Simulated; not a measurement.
# Sb2S3 (Stibnite): spin-orbit coupling beyond the local functionals

How far does spin-orbit coupling move the gap of Sb2S3 (Stibnite)?

Main program and level: unnamed code; density functionals with and without spin-orbit coupling, plane waves, PAW.

**Experimental background.**

- Gap 1.71 ± 0.03 eV: optical gap, Tauc plot assuming direct allowed transition; UV-vis reflectance, Kubelka-Munk and Tauc plot; powder (crystalline rods about 5.4 um long and 1 um wide, hot-injection synthesis at 150 C for 30 h, dispersed in isop) (“Revealing the formation mechanism and band gap tuning of Sb2S3 nanoparticles”, 2021, pmc:8450970).

- Gap 1.73 eV: optical gap; UV-visible absorption, Kubelka-Munk analysis; bulk crystal (natural single crystal) (“Phase transition mechanism and bandgap engineering of Sb2S3 at gigapascal pressures”, 2021, pmc:9814834).

- Gap 1.7 eV: optical absorption onset; optical absorption; bulk crystal (130 nm flake exfoliated from a vapor-transport-grown single crystal) (“Ultrafast self-trapping of photoexcited carriers sets the upper limit on antimony trisulfide photovoltaic devices”, 2019, pmc:6778121).

- Gap 1.65 eV: optical absorption onset; optical absorption; film (160 nm hydrothermal polycrystalline film on CdS/FTO) (“Ultrafast self-trapping of photoexcited carriers sets the upper limit on antimony trisulfide photovoltaic devices”, 2019, pmc:6778121).

Report form: the programs' logs are mostly left out.

## (1) The starting structure

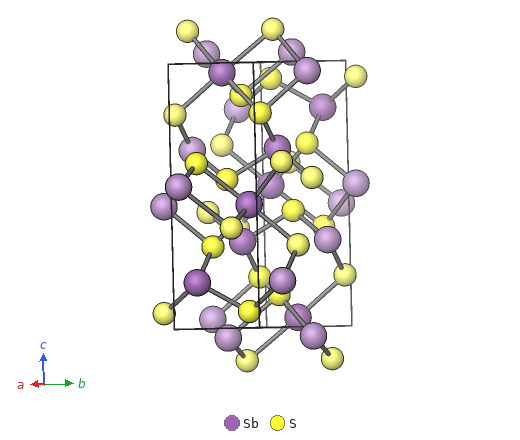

The starting structure, seen slightly off an axis (antimony purple, sulfur yellow). Some periodic images of atoms are drawn too.

The cell and positions come from the Crystallography Open Database and are kept as given unless a step says otherwise. Spin-orbit coupling is left out unless a step names it. The default PAW set here is soft_2. Its files were made with PBE.

## (2) HSE06, 2×4×2 mesh

This step: DFT, HSE06, plane waves, PAW.

The input, input.yaml:

```yaml
crystal:
  lattice:
    - [11.311, 0.0, 0.0]
    - [0.0, 3.8389, 0.0]
    - [0.0, 0.0, 11.223]
  atoms:
    - { symbol: Sb, position: [0.47061, 0.25, 0.32595] }
    - { symbol: Sb, position: [0.02939, 0.75, 0.82595] }
    - { symbol: Sb, position: [0.97061, 0.25, 0.17405] }
    - { symbol: Sb, position: [0.52939, 0.75, 0.67405] }
    - { symbol: Sb, position: [0.35059, 0.75, 0.03602] }
    - { symbol: Sb, position: [0.14941, 0.25, 0.53602] }
    - { symbol: Sb, position: [0.85059, 0.75, 0.46398] }
    - { symbol: Sb, position: [0.64941, 0.25, 0.96398] }
    - { symbol: S, position: [0.29214, 0.25, 0.19181] }
    - { symbol: S, position: [0.20786, 0.75, 0.69181] }
    - { symbol: S, position: [0.79214, 0.25, 0.30819] }
    - { symbol: S, position: [0.70786, 0.75, 0.80819] }
    - { symbol: S, position: [0.5498, 0.75, 0.123] }
    - { symbol: S, position: [0.9502, 0.25, 0.623] }
    - { symbol: S, position: [0.0498, 0.75, 0.377] }
    - { symbol: S, position: [0.4502, 0.25, 0.877] }
    - { symbol: S, position: [0.3751, 0.75, 0.4389] }
    - { symbol: S, position: [0.1249, 0.25, 0.9389] }
    - { symbol: S, position: [0.8751, 0.75, 0.0611] }
    - { symbol: S, position: [0.6249, 0.25, 0.5611] }
kpoints:
  mp_grid: { grid: [2, 4, 2] }
  band_path:
    path:
      - [0.0, 0.0, 0.0]
      - [0.5, 0.0, 0.0]
      - [0.5, 0.5, 0.0]
      - [0.0, 0.5, 0.0]
      - [0.0, 0.0, 0.5]
      - [0.5, 0.0, 0.5]
      - [0.5, 0.5, 0.5]
      - [0.0, 0.5, 0.5]
      - [0.0, 0.0, 0.45]
    npoints: 1
hamiltonian:
  xc: hse06
scf:
  occupations: { method: fixed }
  n_extra_bands: 10
output:
  eigenvalues: true
  write_density: true
  write_potential: true
  elf: true
  volumetric_format: npy
```

Launch:

```console
$ dft run input.yaml --threads 3 --pin off --max-ram 92160MiB --backend cuda --events-out ev --progress --plain --runs-dir out --devices 1 --max-vram 13GiB
```

Run time: 1.9 min. Hardware: 1 × NVIDIA H100 80GB HBM3 (shared by 6 runs) with 3 threads of AMD EPYC 7R13 (Zen 3), shared host; peak memory 2.2 GiB; 4 min of CPU time.

Numbers from this step:

| Quantity | Value |
| --- | --- |
| gap | 1.816 eV |
| valence top at | Γ |
| conduction bottom at | Z |
| least direct gap | 1.899 eV |
| exact-exchange fraction | 0.25 |

The gap is indirect, with the least direct gap 0.08 eV higher.

## (3) HSE06+SOC, 2×4×2 mesh

The many-body steps leave out spin-orbit coupling, so its effect is taken from a two-component run, with twice the bands.

This step: DFT, HSE06 with spin-orbit coupling, plane waves, PAW.

input.yaml, as its differences from that of step 2:

```diff
@@ -44,8 +44,7 @@
   occupations: { method: fixed }
-  n_extra_bands: 10
+  n_extra_bands: 20
+magnetization:
+  noncollinear: true
+  spin_orbit: true
 output:
   eigenvalues: true
-  write_density: true
-  write_potential: true
-  elf: true
-  volumetric_format: npy
```

Run time: 11 min. Hardware: 1 × NVIDIA H100 80GB HBM3 (shared by 6 runs) with 3 threads; peak memory 12 GiB; 23 min of CPU time.

This step gave:

```yaml
gap: 1.757 eV
valence_top_at: Γ
conduction_bottom_at: k = (0.000, 0.000, 0.450)
least_direct_gap: 1.784 eV
exact_exchange_fraction: 0.25
```

The gap stands −0.06 eV against HSE06.

## (4) Together

Times are wall times on 1 × NVIDIA H100 80GB HBM3 (shared by 6 runs) with 3 threads of AMD EPYC 7R13 (Zen 3), shared host, good to a factor of about two.

```
level  gap (eV)  with coupling (eV)  change (eV)     time  with coupling
HSE06      1.82                1.76        −0.06  1.9 min         11 min
```

## (5) Summary of results

| Item | Value |
| --- | --- |
| HSE06 | 1.82 eV |
| HSE06+SOC | 1.76 eV |

**Reading.** Spin-orbit coupling changes the gap by −0.06 eV and the least direct gap by −0.12 eV. Against experiment, by HSE06+SOC: the direct gap of 1.78 eV lies +0.07 eV from the measured 1.71 ± 0.03 eV (direct, 2021); the gap of 1.76 eV lies +0.03 eV from the measured 1.73 eV (optical, 2021); the gap of 1.76 eV lies +0.06 eV from the measured 1.7 eV (optical, 2019); the gap of 1.76 eV lies +0.11 eV from the measured 1.65 eV (optical, 2019). An exciton line or allowed optical edge lies below the quasiparticle gap by the binding energy; a forbidden edge can push the onset above it. The lattice is static and excitons are left out.

[Paths, hosts, dates, memory and timing lines, banners, echoed tables and standing remarks are left out of the program output.]

[Logs are printed without paths, hosts, clocks, repeated set-up lines and the standing remarks that a program may print on its own settings, such as how far it seeks lower states.]

[Runs of the session that timed out or met a known fault of the program may be left out.]

[Cells called generated may have been cut or substituted from an entry of the Crystallography Open Database or the Materials Project.]

[Hosts, paths, dates, database ids (printed as entryN), source tags and the programs' standing remarks are cut or masked in the printed files.]
